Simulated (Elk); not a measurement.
## A series of single points on Ta

System: Ta (1 atom in the cell).
Method: Kohn-Sham DFT of a periodic cell, PBEsol, APW+lo converged, no spin polarisation (Elk 11.2.3 (patched build)).

The 6 runs differ only in the geometry, by an even scaling of the cell at fixed fractional positions. The structure derives from an entry of the Crystallography Open Database.

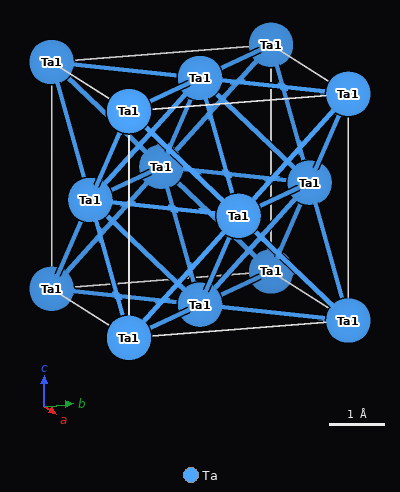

Figure 1. The structure of run 4 (ball-and-stick view of the cell 4 times as large as that of the calculation, set on its symmetry axes, seen slightly off an axis; atoms are numbered from 1 in the order of the input). An atom can appear more than once, as a periodic image.

### Input file (elk.in) of run 4
```
tasks
  0

xctype
  22

rgkmax
  10.0

gmaxvr
  20.0

lmaxapw
  10

lmaxo
  8

nrmtscf
  1.5

nxlo
  2

lorbcnd
  .true.

nempty
  8

epspot
  1e-06

epsengy
  1e-05

maxscl
  120

stype
  3

swidth
  0.001837466

tforce
  .true.

sppath
  './'

avec
  0.00000000000 4.01372899936 4.01372899936
  4.01372899936 0.00000000000 4.01372899936
  4.01372899936 4.01372899936 0.00000000000

atoms
  1
  'Ta.in'
  1
  0.0000000000 0.0000000000 0.0000000000   0.000 0.000 0.000

ngridk
  11 11 11
```

### Species file Ta.in of run 4
```
 'Ta'                                       : spsymb
 'tantalum'                                 : spname
  -73.0000                                  : spzn
   329847.8435                              : spmass
  0.234082E-06    2.6400    44.8877    700    : rminsp, rmt, rmaxsp, nrmt
  21                                        : nstsp
   1   0   1   2.00000  T                   : nsp, lsp, ksp, occsp, spcore
   2   0   1   2.00000  T
   2   1   1   2.00000  T
   2   1   2   4.00000  T
   3   0   1   2.00000  T
   3   1   1   2.00000  T
   3   1   2   4.00000  T
   3   2   2   4.00000  T
   3   2   3   6.00000  T
   4   0   1   2.00000  T
   4   1   1   2.00000  T
   4   1   2   4.00000  T
   4   2   2   4.00000  T
   4   2   3   6.00000  T
   4   3   3   6.00000  F
   4   3   4   8.00000  F
   5   0   1   2.00000  F
   5   1   1   2.00000  F
   5   1   2   4.00000  F
   5   2   2   3.00000  F
   6   0   1   2.00000  F
   1                                        : apword
    0.1500   0  F                           : apwe0, apwdm, apwve
   0                                        : nlx
   7                                        : nlorb
   0   2                                    : lorbl, lorbord
    0.1500   0  F                           : lorbe0, lorbdm, lorbve
    0.1500   1  F
   1   2                                    : lorbl, lorbord
    0.1500   0  F                           : lorbe0, lorbdm, lorbve
    0.1500   1  F
   2   2                                    : lorbl, lorbord
    0.1500   0  F                           : lorbe0, lorbdm, lorbve
    0.1500   1  F
   3   2                                    : lorbl, lorbord
    0.1500   0  F                           : lorbe0, lorbdm, lorbve
    0.1500   1  F
   3   2                                    : lorbl, lorbord
    0.1500   0  F                           : lorbe0, lorbdm, lorbve
   -0.8655   0  T
   0   2                                    : lorbl, lorbord
    0.1500   0  F                           : lorbe0, lorbdm, lorbve
   -2.6690   0  T
   1   2                                    : lorbl, lorbord
    0.1500   0  F                           : lorbe0, lorbdm, lorbve
   -1.3498   0  T
```

Command:
```bash
OMP_NUM_THREADS=2 elk
```

Lattice vectors (Å) and fractional positions of run 4:
```
   0.000000    2.123974    2.123974
   2.123974    0.000000    2.123974
   2.123974    2.123974    0.000000
Ta  0.000000  0.000000  0.000000
```

Run 3 has the same physical settings and fractional positions; its lattice vectors (Å) are:
```
   0.000000    2.095838    2.095838
   2.095838    0.000000    2.095838
   2.095838    2.095838    0.000000
```

### Results, with one run withheld

| run | volume per atom (Å³) | free energy per atom, from the lowest run given (meV) |
| --- | --- | --- |
| 1 | 17.661 | 10.24 |
| 2 | 18.036 | 0.00 |
| 3 | 18.412 | ? |
| 4 | 19.164 | 25.76 |
| 5 | 19.539 | 50.54 |
| 6 | 19.915 | 82.30 |

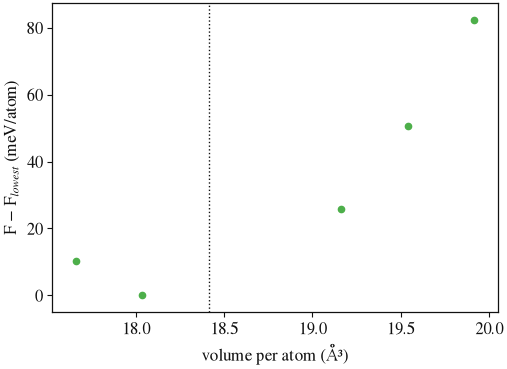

Figure 2. Free energy per atom of the runs given; the dotted line marks run 3.

Fit the runs given and predict run 3.

A cubic polynomial in V^(−2/3) (the Birch–Murnaghan form), fitted to the 5 runs given, misses them by at most 0.02 meV per atom. With x = V^(−2/3) − 0.14129 Å⁻², it reads F = 10.062 − 7477.6 x + 1.2333e+06 x² − 2.5141e+06 x³ (meV per atom). At run 3 it gives −0.29 meV per atom, and the run itself gives −0.32. The fit has its minimum at 18.234 Å³ per atom, where V d²F/dV² gives 197 GPa: the bulk modulus at this level, since symmetry fixes the shape and the positions.

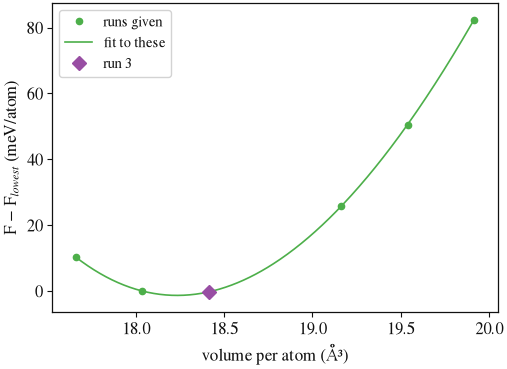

Figure 3. The fit and the withheld run.

### End of the output (run 3)
```
[...]
 Madelung                    :     -19506.805558154
 xc potential                :     -412.12124079520
 exchange                    :     -307.97496128399
 correlation                 :     -4.9515691260033
 electron entropic           :    -0.43449438798219E-03
 total energy                :     -15621.468685120



Charges :
 core                        :    46.00000000
 valence                     :    27.00000000
 interstitial                :    1.706497155
 muffin-tins (core leakage)
  species : 1 (Ta)
   atom 1                    :    71.29350285     ( -0.4684023551E-06)
 total in muffin-tins        :    71.29350285
 total calculated charge     :    73.00011222
 total charge                :    73.00000000
 error                       :   0.1122170164E-03

┌──────────────────────────────┐
│ Self-consistent loop stopped │
└──────────────────────────────┘

Wrote STATE.OUT

Warning : forces can be off the total's slope at a low rgkmax or by a GGA

Forces :
 species :    1 (Ta)
  atom :    1
   Hellmann-Feynman          :     0.00000000    0.00000000    0.00000000
   IBS                       :    -0.00000000    0.00000000   -0.00000000
   total force               :     0.00000000    0.00000000    0.00000000
   total magnitude           :     0.00000000
```

The program warns: forces can be off the total's slope: 2 to 8 per cent in diamond at rgkmax 7 and under, 4e-4 Ha/bohr in iron by PBE: check them with a larger rgkmax. Spin–orbit coupling is left out, which matters for Ta.

Cost: 6 timed runs behind this (PBEsol equation of state) took 20 to 21 s of wall time each (median 21 s), on 2 threads of Arm Neoverse V1. The hosts were shared with other jobs.
